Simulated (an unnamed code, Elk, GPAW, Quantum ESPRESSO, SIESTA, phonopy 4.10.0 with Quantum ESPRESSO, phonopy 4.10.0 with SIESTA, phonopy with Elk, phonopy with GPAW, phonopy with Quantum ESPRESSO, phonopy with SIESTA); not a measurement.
# InAs (F-43m): zone-centre modes from displaced atoms

Aim: the zone-centre modes of InAs (F-43m) from the forces on displaced atoms, in more than one program.

Main program and level: Quantum ESPRESSO 7.5; DFT LDA, scalar-relativistic, plane waves, JTH PAW pseudopotentials (first level).

The database entry behind the starting cell differs from later determinations by our own check (about 0.4 % short), so it need not match the best structure at ambient conditions.

**1. The starting structure**

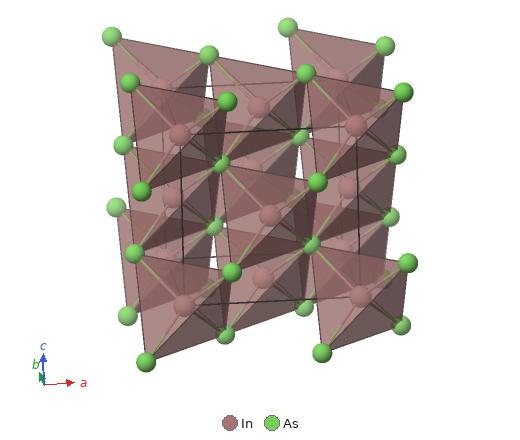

The cell as given, slightly off an axis (indium brown, arsenic green). This picture shows the conventional cell, with its axes. Some periodic images of atoms are drawn too.

**2. A probe with smearing**

A cheap run with smearing and empty bands tells whether the crystal has a gap, which sets the smearing width and the k meshes later on.

This step: DFT LDA, scalar-relativistic, plane waves, PAW; PAW set soft_1 (unnamed code).

input.yaml

```yaml
crystal:
  lattice:
    - [0.0, 3.018, 3.018]
    - [3.018, 0.0, 3.018]
    - [3.018, 3.018, 0.0]
  atoms:
    - { symbol: In, position: [0.0, 0.0, 0.0] }
    - { symbol: As, position: [0.25, 0.25, 0.25] }
kpoints:
  mp_grid: { grid: [6, 6, 6] }
hamiltonian:
  xc: lda
  pseudopotentials: { kind: paw, paw: { folder: soft_1 }, xc_functional: pbe }
scf:
  occupations: { method: gaussian, width: 0.1 }
output:
  forces: true
  stress: true
  eigenvalues: true
```

Started as:

```console
> dft run input.yaml --threads 2 --pin off --max-ram 5120MiB --backend cpu --events-out ev --progress --plain --runs-dir out
```

Numbers of over 12 decimals in the logs are rounded to 6 here.

Log:

```text
Engine: dft, x86_64-unknown-linux-gnu
Pseudopotentials: kind: paw
Pseudopotential: In, paw, valence charge 13, recommended cutoff 420 eV (normal), soft_1/In.paw
Pseudopotential: As, paw, valence charge 15, recommended cutoff 420 eV (normal), soft_1/As.paw
Functional definition: SPW92
  exchange = slater_x
  correlation = pw_c
Crystal: 2 atoms, lattice volume = 54.978 Å³
Basis set: ecut = 420 eV, 1067 PW (Γ)
Bands: 18, of which v1, the nominal top of the filled ones, is band 14 counted from 1 (13 counted from 0)
Symmetry: 24 space group operations
Space group: F-43m (ITA 216), of the structure as read, at distance tolerance 3.8e-5 Å
k-points: 16 of 216 (time reversal used)
Non-local potential: In, projectors of the file, l = 0: 2, l = 1: 2, l = 2: 2, l = 3: 1
Non-local potential: As, projectors of the file, l = 0: 2, l = 1: 2, l = 2: 3, l = 3: 1
[...]
E_ewald      = -2527.799418
  E_core_change = 2.359764  (= ΣΔE_core)
  E_smearing   = -0.000714  (= −TS)
  E_closure    = 0.000000  (closes the sum)
  Σ components = -10231.281986   (vs F -10231.281986, Δ=0.00e0)
--- Forces (eV/Å), atoms counted from 1 ---
  atom   1  In     0.00000000    -0.00000000    -0.00000000
  atom   2  As    -0.00000000     0.00000000    -0.00000000
  max |Σ_I F_I| component: 1.72e-16 eV/Å
--- Stress (GPa, compression-positive) ---
       -0.227611       0.000000      -0.000000
        0.000000      -0.227611       0.000000
       -0.000000       0.000000      -0.227611
  P = ⅓ Tr σ = -0.2276 GPa (-2.276 kbar)
--- Band table (eV; the first three rows and the last of 16) ---
  k-point 0: bands = [... 10 lower, -4.5333, 7.0238, 7.4402, 7.4402, 7.4402, 11.2715, 11.2715, 11.2715]
  k-point 1: bands = [... 10 lower, -4.2461, 4.8358, 7.1192, 7.1192, 8.5465, 11.6546, 11.7214, 11.7214]
  k-point 2: bands = [... 10 lower, -3.5330, 2.6041, 6.6320, 6.6320, 8.3913, 12.0941, 12.0941, 13.4588]
  k-point 15: bands = [... 10 lower, -2.4521, 1.5910, 4.5825, 4.6323, 10.4195, 10.7899, 13.7804, 14.3276]
[key lines of the parts left out:]
SCF converged after 7 iterations
Free energy (F): -10231.281986 eV
Fermi energy:    7.470690 eV
```

Elapsed: 0.38 s, on 2 threads of AMD EPYC 9B45 (Zen 5), shared host; peak memory 0.35 GiB; 0.66 s of CPU time.

Worked out from the results:

```
pressure          : -0.2276 GPa
volume per atom   : 27.49 Å³
gap on the k-mesh : 0 eV
```

No gap opens on this mesh, so smearing is kept; the start stands at -0.23 GPa.

**3. The level's own cell, Quantum ESPRESSO LDA**

A level has its own equilibrium cell, which is sought here; levels that aren't relaxed below take the first one's cell. Plane waves with JTH PAW potentials: the basis doesn't move with the atoms and converges with the cutoff.

This step: DFT LDA, scalar-relativistic, plane waves, JTH PAW pseudopotentials (Quantum ESPRESSO 7.5).

relax.py

```python
import os
import numpy as np
from ase.io import read, write
from ase.calculators.espresso import Espresso, EspressoProfile
from ase.constraints import FixSymmetry
from ase.optimize import BFGS
from ase.filters import FrechetCellFilter

def calculator(label):
    return Espresso(profile=EspressoProfile(command='mpirun -n 2 pw.x -nk 2', pseudo_dir=os.path.abspath('pseudo')), directory=label,
                    pseudopotentials={'In': 'In.upf', 'As': 'As.upf'}, kpts=(12, 12, 12),
                    input_data=dict(ecutwfc=54.0, ecutrho=270.0, occupations='smearing', smearing='fd', degauss=0.00735, conv_thr=1e-10,
                                    mixing_beta=0.7, electron_maxstep=200, tprnfor=True, tstress=True))

atoms = read('POSCAR')
atoms.set_constraint(FixSymmetry(atoms, symprec=1e-3))
atoms.calc = calculator('relax')
opt = BFGS(FrechetCellFilter(atoms), trajectory='relax.traj')
if not opt.run(fmax=0.002, steps=80):
    raise RuntimeError('relaxation not converged')
print('cell', atoms.cell.cellpar().round(4), 'volume per atom', round(atoms.get_volume() / len(atoms), 4))
```

POSCAR

```
In As
 1.0000000000000000
     0.0000000000000000    3.0179999999999998    3.0179999999999998
     3.0179999999999998    0.0000000000000000    3.0179999999999998
     3.0179999999999998    3.0179999999999998    0.0000000000000000
 In  As 
   1   1
Direct
  0.0000000000000000  0.0000000000000000 -0.0000000000000000
  0.2500000000000000  0.2500000000000000  0.2500000000000000
```

Started as:

```console
> python relax.py
```

Log:

```text
[clock times left out]
Step          Energy          fmax
BFGS:    0   -10219.985308        0.113728
BFGS:    1   -10219.985443        0.089180
BFGS:    2   -10219.985066        0.001972
cell [ 4.2521  4.2521  4.2521 60.     60.     60.    ] volume per atom 27.1803
```

Relaxation path:

| step | energy less that of the first step (eV) | volume (Å³) |
| --- | --- | --- |
| 1 | 0.0000 | 54.98 |
| 2 | -0.0001 | 54.84 |
| 3 | 0.0002 | 54.36 |

| conventional cell, symmetrised | before | after | change |
| --- | --- | --- | --- |
| a (Å) | 6.036 | 6.013 | -0.4 % |
| b (Å) | 6.036 | 6.013 | -0.4 % |
| c (Å) | 6.036 | 6.013 | -0.4 % |
| volume (Å³/atom) | 27.49 | 27.18 | -1.1 % |

The relaxed structure:

```xyz
2
Lattice="0.0000 3.0067 3.0067 3.0067 0.0000 3.0067 3.0067 3.0067 0.0000" Properties=species:S:1:pos:R:3 pbc="T T T"
In    0.0000    0.0000    0.0000
As    1.5033    1.5033    1.5033
```

Numbers from this step:

* volume per atom: 27.18 Å³

The cutoff is raised for this step, since the stress converges more slowly than the forces and a low one would shrink the cell.

**4. Displaced cells, Quantum ESPRESSO LDA (own cell)**

At the zone centre all cells move alike, so single atoms of the unit cell are moved, by 0.01 Å along the few directions that symmetry leaves unlike.

forces.py

```python
import os
import numpy as np
from ase.io import read, write
from ase.calculators.espresso import Espresso, EspressoProfile
from glob import glob

def calculator(label):
    return Espresso(profile=EspressoProfile(command='mpirun -n 2 pw.x -nk 2', pseudo_dir=os.path.abspath('pseudo')), directory=label,
                    pseudopotentials={'In': 'In.upf', 'As': 'As.upf'}, kpts=(12, 12, 12),
                    input_data=dict(ecutwfc=40.0, ecutrho=200.0, occupations='smearing', smearing='fd', degauss=0.00735, conv_thr=1e-10,
                                    mixing_beta=0.7, electron_maxstep=200, tprnfor=True, tstress=False))

forces = []
for name in sorted(glob('POSCAR-*')):
    atoms = read(name, format='vasp')
    atoms.calc = calculator(name.replace('POSCAR', 'disp'))
    forces.append(atoms.get_forces())
    print(name, 'energy', round(atoms.get_potential_energy(), 6), 'eV  largest force', round(float(abs(forces[-1]).max()), 5), 'eV/A', flush=True)
np.save('forces.npy', np.array(forces))
```

POSCAR

```
In As
 1.0000000000000000
     0.0000000000000000    3.0066633000000005    3.0066632999999996
     3.0066632999999996    0.0000000000000000    3.0066633000000000
     3.0066633000000000    3.0066633000000005    0.0000000000000000
 In  As 
   1   1
Direct
  0.0000000000000000  0.0000000000000000  0.0000000000000000
  0.2500000000000001  0.2499999999999999  0.2500000000000000
```

displace.py

```python
import phonopy
from phonopy.interface.calculator import read_crystal_structure, write_supercells_with_displacements

cell, info = read_crystal_structure('POSCAR', interface_mode='vasp')
ph = phonopy.Phonopy(cell, supercell_matrix=[1, 1, 1], primitive_matrix='P')
ph.generate_displacements(distance=0.01)
write_supercells_with_displacements('vasp', ph.supercell, ph.supercells_with_displacements)
ph.save('phonopy_disp.yaml')
print(len(ph.supercells_with_displacements), 'displaced supercells of', len(ph.supercell), 'atoms')
```

Started as:

```console
> python displace.py
> python forces.py
```

Log:

```text
POSCAR-001 energy -10219.960032 eV  largest force 0.0553 eV/A
POSCAR-002 energy -10219.960032 eV  largest force 0.05536 eV/A
```

The largest force component is 0.055 eV/Å. The forces are taken at 40 Ry, well under the cutoff of the relaxation, so they carry a larger basis error.

**5. Force constants by phonopy, Quantum ESPRESSO LDA (own cell)**

Forces over shifts give the constants, symmetry fills in the rest, and the drift of the forces is removed so that the acoustic modes vanish at Γ.

phonons.py

```python
import numpy as np
import phonopy

ph = phonopy.load('phonopy_disp.yaml', produce_fc=False, is_nac=False)
f = np.load('forces.npy')
ph.forces = f - f.mean(axis=1, keepdims=True)
ph.produce_force_constants()
ph.symmetrize_force_constants()
ph.run_qpoints([[0, 0, 0]])
print('THz', np.round(ph.qpoints.frequencies[0], 3))
ph.set_irreps([0, 0, 0], degeneracy_tolerance=0.05)
ph.show_irreps()
```

Started as:

```console
> python phonons.py
```

Log:

```text
THz [-0.     0.     0.     6.494  6.494  6.494]

-------------------------------
  Irreducible representations
-------------------------------
q-point: [0. 0. 0.]
Point group: -43m
Point group at q-point: -43m

Original rotation matrices:

     1         2         3         4         5         6
 --------  --------  --------  --------  --------  --------
  1  0  0   0  1  0   0  0  1  -1 -1 -1  -1 -1 -1   1  0  0
  0  1  0   0  0  1  -1 -1 -1   1  0  0   0  0  1  -1 -1 -1
  0  0  1  -1 -1 -1   1  0  0   0  1  0   0  1  0   0  0  1

     7         8         9        10        11        12
 --------  --------  --------  --------  --------  --------
  0  1  0   0  0  1  -1 -1 -1   1  0  0   0  1  0   0  0  1
  1  0  0   0  1  0   1  0  0   0  1  0   0  0  1  -1 -1 -1
 -1 -1 -1   1  0  0   0  0  1  -1 -1 -1   1  0  0   0  1  0

    13        14        15        16        17        18
 --------  --------  --------  --------  --------  --------
  1  0  0   0  1  0   0  0  1  -1 -1 -1   0  1  0   0  0  1
 -1 -1 -1   1  0  0   0  1  0   0  0  1  -1 -1 -1   1  0  0
  0  1  0   0  0  1  -1 -1 -1   1  0  0   0  0  1  -1 -1 -1

    19        20        21        22        23        24
 --------  --------  --------  --------  --------  --------
 -1 -1 -1   1  0  0   0  0  1  -1 -1 -1   1  0  0   0  1  0
  0  1  0   0  0  1   1  0  0   0  1  0   0  0  1  -1 -1 -1
  1  0  0   0  1  0   0  1  0   0  0  1  -1 -1 -1   1  0  0

Transformation matrix:

 0.000  0.500  0.500
-0.500 -0.500  0.000
 0.500  0.000  0.500

Rotation matrices after transformation matrix:

     E        S4        C2        S4        C2        sgd
 --------  --------  --------  --------  --------  --------
  1  0  0   0  1  0  -1  0  0   0 -1  0   1  0  0   0  1  0
  0  1  0  -1  0  0   0 -1  0   1  0  0   0 -1  0   1  0  0
  0  0  1   0  0 -1   0  0  1   0  0 -1   0  0 -1   0  0  1

    C2        sgd       C3        sgd       C3        S4
 --------  --------  --------  --------  --------  --------
 -1  0  0   0 -1  0   0  0  1   0  0 -1   0  0  1   0  0 -1
  0  1  0  -1  0  0   1  0  0   0  1  0  -1  0  0   0 -1  0
  0  0 -1   0  0  1   0  1  0  -1  0  0   0 -1  0   1  0  0

    C3        sgd       C3        S4        C3        S4
 --------  --------  --------  --------  --------  --------
  0  0 -1   0  0  1   0  0 -1   0  0  1   0  1  0  -1  0  0
  1  0  0   0  1  0  -1  0  0   0 -1  0   0  0  1   0  0 -1
  0 -1  0   1  0  0   0  1  0  -1  0  0   1  0  0   0  1  0

    C3        sgd       C3        sgd       C3        S4
 --------  --------  --------  --------  --------  --------
  0 -1  0   1  0  0   0 -1  0   1  0  0   0  1  0  -1  0  0
  0  0  1   0  0 -1   0  0 -1   0  0  1   0  0 -1   0  0  1
 -1  0  0   0 -1  0   1  0  0   0  1  0  -1  0  0   0 -1  0

Character table:

  1 (  -0.000): T2
    ( 3,   0.0) ( 1, 180.0) ( 1, 180.0) ( 1, 180.0) ( 1, 180.0) ( 1,   0.0)
    ( 1, 180.0) ( 1,   0.0) ( 0,   0.0) ( 1,   0.0) ( 0,   0.0) ( 1, 180.0)
    ( 0,   0.0) ( 1,   0.0) ( 0,   0.0) ( 1, 180.0) ( 0,   0.0) ( 1, 180.0)
    ( 0,   0.0) ( 1,   0.0) ( 0,   0.0) ( 1,   0.0) ( 0,   0.0) ( 1, 180.0)

  4 (   6.494): T2
    ( 3,   0.0) ( 1, 180.0) ( 1, 180.0) ( 1, 180.0) ( 1, 180.0) ( 1,   0.0)
    ( 1, 180.0) ( 1,   0.0) ( 0,   0.0) ( 1,   0.0) ( 0,   0.0) ( 1, 180.0)
    ( 0,   0.0) ( 1,   0.0) ( 0,   0.0) ( 1, 180.0) ( 0,   0.0) ( 1, 180.0)
    ( 0,   0.0) ( 1,   0.0) ( 0,   0.0) ( 1,   0.0) ( 0,   0.0) ( 1, 180.0)
```

Numbers from this step:

```
highest optical zone-centre mode (no LO-TO term) : 216.6 cm⁻¹
lowest optical zone-centre mode                  : 216.6 cm⁻¹
```

No LO-TO term; unit eigenvectors of the mass-weighted matrix. The modes at Γ (shares of kinetic energy by element, %):

| mode | frequency (cm⁻¹) | symmetry | In % | As % |
| --- | --- | --- | --- | --- |
| 1 | 0.0 | T2 | 61 | 39 |
| 2 | 0.0 | T2 | 61 | 39 |
| 3 | 0.0 | T2 | 61 | 39 |
| 4 | 216.6 | T2 | 39 | 61 |
| 5 | 216.6 | T2 | 39 | 61 |
| 6 | 216.6 | T2 | 39 | 61 |

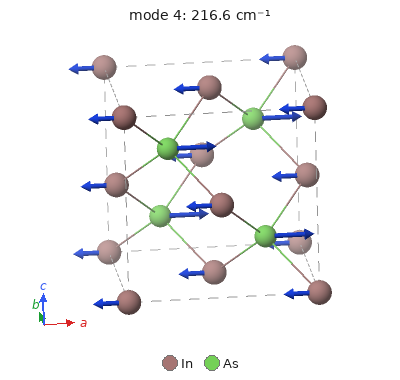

Displacement patterns of mode 4 at Γ; arrows are exaggerated. Bonds to atoms that aren't drawn are left out. Some periodic images of atoms are drawn too.

The lowest optical mode at Γ lies at 217 cm⁻¹.

**6. Displaced cells, SIESTA LDA SZP**

Strictly confined atomic orbitals (SZP) keep the basis small; forces then carry an error of the basis and a ripple from the real-space grid.

This step: DFT LDA, numerical atomic orbitals (SZP), PseudoDojo norm-conserving pseudopotentials converted to PSML (SIESTA 5.4.2).

forces.py

```python
import os
import numpy as np
from ase.io import read, write
from ase.units import Rydberg
from ase.calculators.siesta import Siesta
from ase.calculators.siesta.parameters import Species
from glob import glob

def calculator(label):
    return Siesta(label='siesta', directory=label, command='mpirun -n 2 siesta < PREFIX.fdf > PREFIX.out', xc='PW92', basis_set='SZP',
                  energy_shift=0.005 * Rydberg, mesh_cutoff=800 * Rydberg, spin='non-polarized', pseudo_path=os.path.abspath('pseudo'), symlink_pseudos=True,
                  species=[Species(symbol=e, basis_set='SZP', pseudopotential=e + '.psml') for e in ['In', 'As']],
                  fdf_arguments={'kgrid.MonkhorstPack': ['12 0 0 0.0', '0 12 0 0.0', '0 0 12 0.0'], 'SCF.DM.Tolerance': 1e-6, 'MaxSCFIterations': 200, 'SCF.MustConverge': True,
                                 'ElectronicTemperature': '0.1 eV', 'SCF.Mixer.Weight': 0.2, 'SCF.Mixer.History': 8, 'Diag.ParallelOverK': True,
                                 'Grid.CellSampling': ['0.5 0.5 0.0', '0.5 0.0 0.5', '0.0 0.5 0.5']})

forces = []
for name in sorted(glob('POSCAR-*')):
    atoms = read(name, format='vasp')
    atoms.calc = calculator(name.replace('POSCAR', 'disp'))
    forces.append(atoms.get_forces())
    print(name, 'energy', round(atoms.get_potential_energy(), 6), 'eV  largest force', round(float(abs(forces[-1]).max()), 5), 'eV/A', flush=True)
np.save('forces.npy', np.array(forces))
```

POSCAR is that of step 4.

displace.py is that of step 4.

Started as:

```console
> python displace.py
> python forces.py
```

Log:

```text
POSCAR-001 energy -4685.334004 eV  largest force 0.06532 eV/A
POSCAR-002 energy -4685.334004 eV  largest force 0.06515 eV/A
```

Worked out from the results:

```yaml
net_force_left_over_by_displaced_cell: 3.30e-4, 2.10e-4 eV/Å
```

The largest force component is 0.065 eV/Å.

**7. Force constants by phonopy, SIESTA LDA SZP**

phonons.py is that of step 5.

Started as:

```console
> python phonons.py
```

Log:

```text
THz [0.    0.    0.    7.047 7.047 7.047]

-------------------------------
  Irreducible representations
-------------------------------
q-point: [0. 0. 0.]
Point group: -43m
Point group at q-point: -43m

Original rotation matrices:

     1         2         3         4         5         6
 --------  --------  --------  --------  --------  --------
  1  0  0   0  1  0   0  0  1  -1 -1 -1  -1 -1 -1   1  0  0
  0  1  0   0  0  1  -1 -1 -1   1  0  0   0  0  1  -1 -1 -1
  0  0  1  -1 -1 -1   1  0  0   0  1  0   0  1  0   0  0  1

     7         8         9        10        11        12
 --------  --------  --------  --------  --------  --------
  0  1  0   0  0  1  -1 -1 -1   1  0  0   0  1  0   0  0  1
  1  0  0   0  1  0   1  0  0   0  1  0   0  0  1  -1 -1 -1
 -1 -1 -1   1  0  0   0  0  1  -1 -1 -1   1  0  0   0  1  0

    13        14        15        16        17        18
 --------  --------  --------  --------  --------  --------
  1  0  0   0  1  0   0  0  1  -1 -1 -1   0  1  0   0  0  1
 -1 -1 -1   1  0  0   0  1  0   0  0  1  -1 -1 -1   1  0  0
  0  1  0   0  0  1  -1 -1 -1   1  0  0   0  0  1  -1 -1 -1

    19        20        21        22        23        24
 --------  --------  --------  --------  --------  --------
 -1 -1 -1   1  0  0   0  0  1  -1 -1 -1   1  0  0   0  1  0
  0  1  0   0  0  1   1  0  0   0  1  0   0  0  1  -1 -1 -1
  1  0  0   0  1  0   0  1  0   0  0  1  -1 -1 -1   1  0  0

Transformation matrix:

 0.000  0.500  0.500
-0.500 -0.500  0.000
 0.500  0.000  0.500

Rotation matrices after transformation matrix:

     E        S4        C2        S4        C2        sgd
 --------  --------  --------  --------  --------  --------
  1  0  0   0  1  0  -1  0  0   0 -1  0   1  0  0   0  1  0
  0  1  0  -1  0  0   0 -1  0   1  0  0   0 -1  0   1  0  0
  0  0  1   0  0 -1   0  0  1   0  0 -1   0  0 -1   0  0  1

    C2        sgd       C3        sgd       C3        S4
 --------  --------  --------  --------  --------  --------
 -1  0  0   0 -1  0   0  0  1   0  0 -1   0  0  1   0  0 -1
  0  1  0  -1  0  0   1  0  0   0  1  0  -1  0  0   0 -1  0
  0  0 -1   0  0  1   0  1  0  -1  0  0   0 -1  0   1  0  0

    C3        sgd       C3        S4        C3        S4
 --------  --------  --------  --------  --------  --------
  0  0 -1   0  0  1   0  0 -1   0  0  1   0  1  0  -1  0  0
  1  0  0   0  1  0  -1  0  0   0 -1  0   0  0  1   0  0 -1
  0 -1  0   1  0  0   0  1  0  -1  0  0   1  0  0   0  1  0

    C3        sgd       C3        sgd       C3        S4
 --------  --------  --------  --------  --------  --------
  0 -1  0   1  0  0   0 -1  0   1  0  0   0  1  0  -1  0  0
  0  0  1   0  0 -1   0  0 -1   0  0  1   0  0 -1   0  0  1
 -1  0  0   0 -1  0   1  0  0   0  1  0  -1  0  0   0 -1  0

Character table:

  1 (  -0.000): T2
    ( 3,   0.0) ( 1, 180.0) ( 1, 180.0) ( 1, 180.0) ( 1, 180.0) ( 1,   0.0)
    ( 1, 180.0) ( 1,   0.0) ( 0,   0.0) ( 1,   0.0) ( 0,   0.0) ( 1, 180.0)
    ( 0,   0.0) ( 1,   0.0) ( 0,   0.0) ( 1, 180.0) ( 0,   0.0) ( 1, 180.0)
    ( 0,   0.0) ( 1,   0.0) ( 0,   0.0) ( 1,   0.0) ( 0,   0.0) ( 1, 180.0)

  4 (   7.047): T2
    ( 3,   0.0) ( 1, 180.0) ( 1, 180.0) ( 1, 180.0) ( 1, 180.0) ( 1,   0.0)
    ( 1, 180.0) ( 1,   0.0) ( 0,   0.0) ( 1,   0.0) ( 0,   0.0) ( 1, 180.0)
    ( 0,   0.0) ( 1,   0.0) ( 0,   0.0) ( 1, 180.0) ( 0,   0.0) ( 1, 180.0)
    ( 0,   0.0) ( 1,   0.0) ( 0,   0.0) ( 1,   0.0) ( 0,   0.0) ( 1, 180.0)
```

Worked out from the results:

```
highest optical zone-centre mode (no LO-TO term) : 235.1 cm⁻¹
lowest optical zone-centre mode                  : 235.1 cm⁻¹
```

No LO-TO term; unit eigenvectors of the mass-weighted matrix. Modes at Γ, with each element's share of the kinetic energy:

| mode | frequency (cm⁻¹) | symmetry | In % | As % |
| --- | --- | --- | --- | --- |
| 1 | 0.0 | T2 | 61 | 39 |
| 2 | 0.0 | T2 | 61 | 39 |
| 3 | 0.0 | T2 | 61 | 39 |
| 4 | 235.1 | T2 | 39 | 61 |
| 5 | 235.1 | T2 | 39 | 61 |
| 6 | 235.1 | T2 | 39 | 61 |

The highest optical mode goes from 217 cm⁻¹ in the first level to 235 cm⁻¹ in the same cell.

**8. The two compared: Quantum ESPRESSO LDA JTH PAW 40 (own cell) and SIESTA LDA SZP**

Both runs label their modes, so like is set beside like.

Numbers from this step:

| Quantity | Value |
| --- | --- |
| root-mean-square difference | 18.44 cm⁻¹ |
| largest difference | 18.44 cm⁻¹ |

Optical modes, paired by symmetry label. Frequencies side by side, by row:

| q (reciprocal lattice) | mode | Quantum ESPRESSO LDA JTH PAW 40 (own cell) (cm⁻¹) | SIESTA LDA SZP (cm⁻¹) |
| --- | --- | --- | --- |
| 0 0 0 | 4 | 216.6 | 235.1 |
| 0 0 0 | 5 | 216.6 | 235.1 |
| 0 0 0 | 6 | 216.6 | 235.1 |

The largest difference on the solved modes is 18.4 cm⁻¹, 8.5 % of the first level's highest frequency, on a mode that goes from 217 to 235 cm⁻¹. With one functional a miss of this size is no scatter between programs: it points to the atomic-orbital basis or the pseudopotentials of the second run.

(Continued in part 2 of 2.)

[Host names and launcher messages were left out of these logs when they were recorded.]

[Logs are printed without paths, hosts, clocks, repeated set-up lines and the standing remarks that a program may print on its own settings, such as how far it seeks lower states.]

[Hosts, paths, dates, database ids (printed as entryN), source tags and the programs' standing remarks are cut or masked in the printed files.]
